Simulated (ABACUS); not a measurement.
## Ru: band-structure run

- system: Ru (P6₃/mmc, 2 atoms in the cell)
- method: Kohn-Sham DFT of a periodic cell, r2SCAN, SG15 ONCV 1.2 PBE, no spin polarisation (ABACUS 3.10.1)

The structure derives from an entry of the Crystallography Open Database. It belongs to a series of runs on one base structure; here: bands on the converged density.

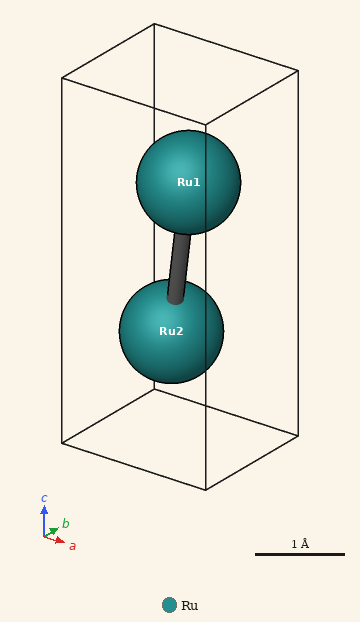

Fig. 1: The structure (ball-and-stick view of the cell of the calculation, seen slightly off an axis; atoms are numbered from 1 in the order of the input).

### Input file
```
INPUT_PARAMETERS
suffix              Ru
calculation         nscf
basis_type          lcao
pseudo_dir          ./
orbital_dir         ./
symmetry            -1
dft_functional      MGGA_X_R2SCAN+MGGA_C_R2SCAN
ecutwfc             100.0
pseudo_rcut         10
nspin               1
nbands              26
ks_solver           genelpa
smearing_method     fd
smearing_sigma      0.00367493
scf_thr             1e-07
scf_nmax            100
mixing_type         broyden
mixing_beta         0.7
mixing_tau          1
init_chg            file
out_band            1
```

### File STRU
```
ATOMIC_SPECIES
Ru 101.0700 Ru_ONCV_PBE-1.2.upf

NUMERICAL_ORBITAL
Ru_confined-atom_7au_3s2p2d1f.orb

LATTICE_CONSTANT
1.8897261246

LATTICE_VECTORS
2.7058000000 0.0000000000 0.0000000000
-1.3529000000 2.3432915376 0.0000000000
0.0000000000 0.0000000000 4.2819000000

ATOMIC_POSITIONS
Direct

Ru
0.0
2
0.6666666667 0.3333333333 0.7500000000 1 1 1
0.3333333333 0.6666666667 0.2500000000 1 1 1
```

### File KPT
```
K_POINTS
12
Line
0.00000000 0.00000000 0.00000000 10 // G
0.50000000 0.00000000 0.00000000 10 // M
0.33333333 0.33333333 0.00000000 10 // K
0.00000000 0.00000000 0.00000000 10 // G
0.00000000 0.00000000 0.50000000 10 // A
0.50000000 0.00000000 0.50000000 10 // L
0.33333333 0.33333333 0.50000000 10 // H
0.00000000 0.00000000 0.50000000 1 // A
0.50000000 0.00000000 0.50000000 10 // L
0.50000000 0.00000000 0.00000000 1 // M
0.33333333 0.33333333 0.00000000 10 // K
0.33333333 0.33333333 0.50000000 1 // H
```

Run on 4 threads of AMD EPYC (Zen 5), 16 GiB of memory available, shared host.

Run as:
```bash
OMP_NUM_THREADS=1 mpirun -np 4 abacus > log
```

### The program's output
```
ABACUS v3.10.1

               Atomic-orbital Based Ab-initio Computation at UStc

 ------------------------------------------------------------------------------------

 READING GENERAL INFORMATION
                           global_out_dir = OUT.Ru/
                           global_in_card = INPUT
                               pseudo_dir = ./
                              orbital_dir = ./
                                    DSIZE = 4
                                    GSIZE = 1

 READING UNITCELL INFORMATION
                                    ntype = 1
                  lattice constant (Bohr) = 1.88973
              lattice constant (Angstrom) = 1

 READING ATOM TYPE 1
                               atom label = Ru
                      L=0, number of zeta = 3
                      L=1, number of zeta = 2
                      L=2, number of zeta = 2
                      L=3, number of zeta = 1
             number of atom for this type = 2

                        TOTAL ATOM NUMBER = 2
DIRECT COORDINATES
    atom                   x                   y                   z     mag                  vx                  vy                  vz
taud_Ru1            0.6666666667        0.3333333333        0.7500000000  0.0000        0.0000000000        0.0000000000        0.0000000000
taud_Ru2            0.3333333333        0.6666666667        0.2500000000  0.0000        0.0000000000        0.0000000000        0.0000000000

                          Volume (Bohr^3) = 183.213
                             Volume (A^3) = 27.1493

 Lattice vectors: (Cartesian coordinate: in unit of a_0)
              +2.7058                  +0                  +0
              -1.3529            +2.34329                  +0
                   +0                  +0             +4.2819
 Reciprocal vectors: (Cartesian coordinate: in unit of 2 pi/a_0)
            +0.369576           +0.213375                  -0
                   -0            +0.42675                  -0
                   +0                  -0           +0.233541
 The esolver type has been set to : ksdft_lcao

                PAO radial cut off (Bohr) = 10

 Read in pseudopotential file is Ru_ONCV_PBE-1.2.upf
                     pseudopotential type = NC
          exchange-correlation functional = PBE
                 nonlocal core correction = 0
                        valence electrons = 16
                                     lmax = 2
                           number of zeta = 0
                     number of projectors = 6
                           L of projector = 0
                           L of projector = 0
                           L of projector = 1
                           L of projector = 1
                           L of projector = 2
                           L of projector = 2
 XC functional updated to : MGGA_X_R2SCAN+MGGA_C_R2SCAN
          exchange-correlation functional = MGGA_X_R2SCAN+MGGA_C_R2SCAN
     initial pseudo atomic orbital number = 0

 SETUP THE ELECTRONS NUMBER
            electron number of element Ru = 16
      total electron number of element Ru = 32
            AUTOSET number of electrons:  = 32
                           occupied bands = 16
                                   NLOCAL = 52
                                   NBANDS = 26
                                   NBANDS = 26
                                   NLOCAL = 52

%%%%%%%%%%%%%%%%%%%%%%%%%%%%%%%%%%%%%%%%%%%%%%%%%%%%%%%%%%%%%%%%%%%%%%%%%%%%%%%%%%%%%%%%%%%%%%%%%%%%%%%%%%
 Warning: the number of valence electrons in pseudopotential > 8 for Ru: [Kr] 4d7 5s1
 Pseudopotentials with additional electrons can yield (more) accurate outcomes, but may be less efficient.
 If you're confident that your chosen pseudopotential is appropriate, you can safely ignore this warning.
%%%%%%%%%%%%%%%%%%%%%%%%%%%%%%%%%%%%%%%%%%%%%%%%%%%%%%%%%%%%%%%%%%%%%%%%%%%%%%%%%%%%%%%%%%%%%%%%%%%%%%%%%%

 SETUP THE PLANE WAVE BASIS
 energy cutoff for charge/potential (unit:Ry) = 400
            fft grid for charge/potential = [ 36, 36, 54 ]
                        fft grid division = [ 4, 4, 2 ]
        big fft grid for charge/potential = [ 9, 9, 27 ]
                                     nbxx = 567
                                     nrxx = 18144

 SETUP PLANE WAVES FOR CHARGE/POTENTIAL
                    number of plane waves = 24675
                         number of sticks = 721

 PARALLEL PW FOR CHARGE/POTENTIAL
     PROC   COLUMNS(POT)             PW
        1            180           6168
        2            181           6171
        3            180           6168
        4            180           6168
 --------------- sum -------------------
        4            721          24675
                            number of |g| = 1115
                                  max |g| = 36.1706
                                  min |g| = 0.182116

----------- Double Check Mixing Parameters Begin ------------
mixing_type: broyden
mixing_beta: 0.7
mixing_gg0: 1
mixing_gg0_min: 0.1
mixing_ndim: 8
----------- Double Check Mixing Parameters End ------------

 SETUP K-POINTS
                                    nspin = 1
                                   nkstot = 93
K-POINTS DIRECT COORDINATES
 KPOINTS    DIRECT_X    DIRECT_Y    DIRECT_Z  WEIGHT
       1  0.00000000  0.00000000  0.00000000  1.0000
       2  0.05000000  0.00000000  0.00000000  1.0000
       3  0.10000000  0.00000000  0.00000000  1.0000
       4  0.15000000  0.00000000  0.00000000  1.0000
       5  0.20000000  0.00000000  0.00000000  1.0000
       6  0.25000000  0.00000000  0.00000000  1.0000
       7  0.30000000  0.00000000  0.00000000  1.0000
       8  0.35000000  0.00000000  0.00000000  1.0000
       9  0.40000000  0.00000000  0.00000000  1.0000
      10  0.45000000  0.00000000  0.00000000  1.0000
      11  0.50000000  0.00000000  0.00000000  1.0000
      12  0.48333333  0.03333333  0.00000000  1.0000
      13  0.46666667  0.06666667  0.00000000  1.0000
      14  0.45000000  0.10000000  0.00000000  1.0000
      15  0.43333333  0.13333333  0.00000000  1.0000
      16  0.41666666  0.16666666  0.00000000  1.0000
      17  0.40000000  0.20000000  0.00000000  1.0000
      18  0.38333333  0.23333333  0.00000000  1.0000
      19  0.36666666  0.26666666  0.00000000  1.0000
      20  0.35000000  0.30000000  0.00000000  1.0000
      21  0.33333333  0.33333333  0.00000000  1.0000
      22  0.30000000  0.30000000  0.00000000  1.0000
      23  0.26666666  0.26666666  0.00000000  1.0000
      24  0.23333333  0.23333333  0.00000000  1.0000
      25  0.20000000  0.20000000  0.00000000  1.0000
      26  0.16666666  0.16666666  0.00000000  1.0000
      27  0.13333333  0.13333333  0.00000000  1.0000
      28  0.10000000  0.10000000  0.00000000  1.0000
      29  0.06666667  0.06666667  0.00000000  1.0000
      30  0.03333333  0.03333333  0.00000000  1.0000
[... 63 further k points ...]

           k-point number in this process = 93
       minimum distributed K point number = 93

[... K-POINTS CARTESIAN COORDINATES: 93 rows ...]

[... K-POINTS DIRECT COORDINATES: 93 rows ...]

 SETUP PLANE WAVES FOR WAVE FUNCTIONS
     energy cutoff for wavefunc (unit:Ry) = 100
              fft grid for wave functions = [ 36, 36, 54 ]
                    number of plane waves = 3995
                         number of sticks = 211

 PARALLEL PW FOR WAVE FUNCTIONS
     PROC   COLUMNS(POT)             PW
        1             53           1001
        2             53           1001
        3             53            997
        4             52            996
 --------------- sum -------------------
        4            211           3995

 SET NONLOCAL PSEUDOPOTENTIAL PROJECTORS
 max number of nonlocal projetors among all species is 6

 -------------------------------------------
 NONSELF-CONSISTENT
 -------------------------------------------

 SETUP SEARCHING RADIUS FOR PROGRAM TO SEARCH ADJACENT ATOMS
                  longest orb rcut (Bohr) = 7
   longest nonlocal projector rcut (Bohr) = 2.66
                     search radius (Bohr) = 19.3
              searching radius is (Bohr)) = 19.3
         searching radius unit is (Bohr)) = 1.89
                         PeriodicBoundary = 1
                        Radius(unit:lat0) = 10.2
                                   glayer = [ 6, 6, 4 ]
                             glayer_minus = [ 5, 5, 3 ]

Find the coordinate range of the input atom(unit:lat0).
                                  min_tau = [ -20.3, -10.9, -11.8 ]
                                  max_tau = [ 21.6, 13.3, 16.1 ]
                                BoxNumber = [ 11, 11, 7 ]

 SETUP EXTENDED REAL SPACE GRID FOR GRID INTEGRATION
                          real space grid = [ 36, 36, 54 ]
                 big cell numbers in grid = [ 9, 9, 27 ]
             meshcell numbers in big cell = [ 4, 4, 2 ]
                        extended fft grid = [ 15, 15, 24 ]
                dimension of extened grid = [ 40, 40, 76 ]
                            UnitCellTotal = 75
              Atom number in sub-FFT-grid = 2
    Local orbitals number in sub-FFT-grid = 52
                                ParaV.nnr = 99034
                                 init_chg = file
 try to read charge from file
 Read in the charge density: OUT.Ru//Ru-CHARGE-DENSITY.restart
 try to read kinetic energy density from file
 Read in the kinetic energy density: OUT.Ru//Ru-TAU-DENSITY.restart

 LCAO ALGORITHM --------------- ION=   1  ELEC=   1--------------------------------
[... levels at 93 k points of this process ...]

 Density error is 0.00000000000
----------------------------------------------------------
     Energy           Rydberg                 eV
----------------------------------------------------------
 E_KohnSham     -377.2765156020      -5133.1103337725
 E_KS(sigma->0) -377.2760442152      -5133.1039202270
 E_Harris       -377.2765156020      -5133.1103337725
 E_band         -9.5889166751        -130.4639044288
 E_one_elec     -64.1416546924       -872.6919829654
 E_Hartree      54.4830812912        741.2803501576
 E_xc           -39.6325865382       -539.2290033978
 E_Ewald        -327.9844128891      -4462.4568704760
 E_entropy(-TS) -0.0009427735        -0.0128270909
 E_descf        0.0000000000         0.0000000000
 E_exx          0.0000000000         0.0000000000
 E_Fermi        1.7775495679         24.1848026009
----------------------------------------------------------

 charge density convergence is achieved
 final etot is -5133.1103338 eV
 EFERMI = 24.184802601 eV

 STATE ENERGY(eV) AND OCCUPATIONS    NSPIN == 1
 1/93 kpoint (Cartesian) = 0.0000 0.0000 0.0000 (769 pws)
       1       -52.1011      0.0215054
       2       -51.8854      0.0215054
       3       -21.5240      0.0215054
       4       -20.5129      0.0215054
       5       -20.5129      0.0215054
       6       -20.3331      0.0215054
       7       -20.3331      0.0215054
       8       -20.3131      0.0215054
       9        15.3178      0.0215054
      10        17.2817      0.0215054
      11        21.1449      0.0215054
      12        21.1449      0.0215054
      13        21.3018      0.0215054
      14        21.8559      0.0215054
      15        21.8559      0.0215054
      16        22.3728      0.0215054
      17        22.3728      0.0215054
      18        25.0701    4.39536e-10
      19        25.0701    4.39536e-10
      20        25.1163    1.74314e-10
      21        34.5321        0.00000
      22        39.8730        0.00000
      23        42.6763        0.00000
      24        43.2163        0.00000
      25        48.0408        0.00000
      26        48.0408        0.00000

 2/93 kpoint (Cartesian) = 0.018479 0.010669 0.0000 (768 pws)
       1       -52.0972      0.0215054
       2       -51.8838      0.0215054
       3       -21.5150      0.0215054
       4       -20.5323      0.0215054
       5       -20.5195      0.0215054
       6       -20.3533      0.0215054
       7       -20.3357      0.0215054
       8       -20.3172      0.0215054
       9        15.4157      0.0215054
      10        17.3575      0.0215054
      11        20.9127      0.0215054
      12        21.2235      0.0215054
      13        21.5091      0.0215054
      14        21.8102      0.0215054
      15        21.9274      0.0215054
      16        22.2794      0.0215054
      17        22.3123      0.0215054
      18        24.0348      0.0204849
      19        25.1075    2.08026e-10
      20        26.2789    1.39173e-20
      21        34.5173        0.00000
      22        40.0393        0.00000
      23        42.7925        0.00000
      24        43.3574        0.00000
      25        47.4176        0.00000
      26        47.4744        0.00000

 3/93 kpoint (Cartesian) = 0.036958 0.021338 0.0000 (766 pws)
       1       -52.0859      0.0215054
       2       -51.8795      0.0215054
       3       -21.4882      0.0215054
       4       -20.5885      0.0215054
       5       -20.5383      0.0215054
       6       -20.4114      0.0215054
       7       -20.3435      0.0215054
       8       -20.3298      0.0215054
       9        15.7014      0.0215054
      10        17.5696      0.0215054
      11        20.5861      0.0215054
      12        21.4564      0.0215054
      13        21.6532      0.0215054
      14        21.8217      0.0215054
      15        21.9395      0.0215054
      16        22.1390      0.0215054
      17        22.1474      0.0215054
      18        23.2189      0.0215054
      19        25.2054    2.93658e-11
      20        27.5412    1.51210e-31
      21        34.4715        0.00000
      22        40.4678        0.00000
      23        43.1096        0.00000
      24        43.6733        0.00000
      25        46.2620        0.00000
      26        46.2835        0.00000

 4/93 kpoint (Cartesian) = 0.055436 0.032006 0.0000 (769 pws)
       1       -52.0680      0.0215054
       2       -51.8729      0.0215054
       3       -21.4450      0.0215054
       4       -20.6761      0.0215054
       5       -20.5668      0.0215054
       6       -20.5006      0.0215054
       7       -20.3562      0.0215054
       8       -20.3507      0.0215054
       9        16.1474      0.0215054
      10        17.8642      0.0215054
      11        20.2614      0.0215054
      12        21.3002      0.0215054
      13        21.4945      0.0215054
      14        21.8341      0.0215054
      15        21.9151      0.0215054
      16        22.1561      0.0215054
      17        22.4818      0.0215054
      18        22.7366      0.0215054
      19        25.3332    2.27729e-12
      20        28.8530    6.10150e-43
      21        34.3944        0.00000
      22        40.8125        0.00000
      23        43.4774        0.00000
      24        43.6948        0.00000
      25        44.8615        0.00000
      26        45.3776        0.00000

 5/93 kpoint (Cartesian) = 0.073915 0.042675 0.0000 (769 pws)
       1       -52.0449      0.0215054
       2       -51.8652      0.0215054
       3       -21.3876      0.0215054
       4       -20.7866      0.0215054
       5       -20.6110      0.0215054
       6       -20.6019      0.0215054
       7       -20.3801      0.0215054
       8       -20.3730      0.0215054
       9        16.6994      0.0215054
      10        18.1267      0.0215054
      11        20.0399      0.0215054
      12        20.5439      0.0215054
      13        21.3567      0.0215054
      14        21.6534      0.0215054
      15        22.3397      0.0215054
      16        22.4417      0.0215054
      17        22.5961      0.0215054
      18        22.9389      0.0215054
      19        25.4634    1.68571e-13
      20        30.1916    1.44044e-54
      21        34.2950        0.00000
      22        40.2103        0.00000
      23        43.1914        0.00000
      24        43.4222        0.00000
      25        43.8439        0.00000
      26        44.6885        0.00000

 6/93 kpoint (Cartesian) = 0.092394 0.053344 0.0000 (772 pws)
       1       -52.0183      0.0215054
       2       -51.8575      0.0215054
       3       -21.3190      0.0215054
       4       -20.9090      0.0215054
       5       -20.7306      0.0215054
       6       -20.6397      0.0215054
       7       -20.4175      0.0215054
       8       -20.3924      0.0215054
       9        17.2586      0.0215054
      10        18.2048      0.0215054
      11        19.8266      0.0215054
      12        20.0613      0.0215054
      13        21.3351      0.0215054
      14        21.3926      0.0215054
      15        22.2112      0.0215054
      16        22.9454      0.0215054
      17        23.1708      0.0215054
      18        23.4844      0.0215054
      19        25.5787    1.67894e-14
      20        31.5321    3.27096e-66
      21        34.1930        0.00000
      22        38.7033        0.00000
      23        42.0064        0.00000
      24        42.1260        0.00000
      25        44.5210        0.00000
      26        44.7855        0.00000

[... levels at 87 further k points ...]

 --------------------------------------------
 !FINAL_ETOT_IS -5133.110333772496 eV
 --------------------------------------------

 Output bands in file: OUT.Ru/BANDS_1.dat
```

### Standard output
```
ABACUS v3.10.1

               Atomic-orbital Based Ab-initio Computation at UStc

 dft_functional readin is: MGGA_X_R2SCAN+MGGA_C_R2SCAN
 dft_functional in pseudopot file is: PBE
 Please make sure this is what you need

%%%%%%%%%%%%%%%%%%%%%%%%%%%%%%%%%%%%%%%%%%%%%%%%%%%%%%%%%%%%%%%%%%%%%%%%%%%%%%%%%%%%%%%%%%%%%%%%%%%%%%%%%
 Warning: the number of valence electrons in pseudopotential > 8 for Ru: [Kr] 4d7 5s1
 Pseudopotentials with additional electrons can yield (more) accurate outcomes, but may be less efficient.
 If you're confident that your chosen pseudopotential is appropriate, you can safely ignore this warning.
%%%%%%%%%%%%%%%%%%%%%%%%%%%%%%%%%%%%%%%%%%%%%%%%%%%%%%%%%%%%%%%%%%%%%%%%%%%%%%%%%%%%%%%%%%%%%%%%%%%%%%%%%

 UNIFORM GRID DIM        : 36 * 36 * 54
 UNIFORM GRID DIM(BIG)   : 9 * 9 * 27
func,idMGGA_X_R2SCAN 497
func,idMGGA_C_R2SCAN 498
 ---------------------------------------------------------
 ---------------------------------------------------------
 SPIN    KPOINTS         PROCESSORS  THREADS     NBASE
 1       93              4           4           52
 ---------------------------------------------------------
 Use Systematically Improvable Atomic bases
 ---------------------------------------------------------
 ELEMENT ORBITALS        NBASE       NATOM       XC
 Ru      3s2p2d1f-7au    26          2
 ---------------------------------------------------------
 Initial plane wave basis and FFT box
 ---------------------------------------------------------
 -------------------------------------------
 NONSELF-CONSISTENT :
 -------------------------------------------
 START CHARGE      : file
 ITER       ETOT/eV          EDIFF/eV         DRHO         DKIN     TIME/s
 GE1     -5.13311033e+03   0.00000000e+00   0.0000e+00   0.0000e+00   0.78
```

### Key numbers

- outcome: converged
- space group (tolerance 0.01 Å): P6₃/mmc (194)
- electrons treated: 32
- Fermi energy of the self-consistent step: 23.786 eV
- wall time: 1 s (CPU time 4 s)
- peak memory: 0.4 GiB

### Remarks

Points of doubt noted for this run: home made orbitals.
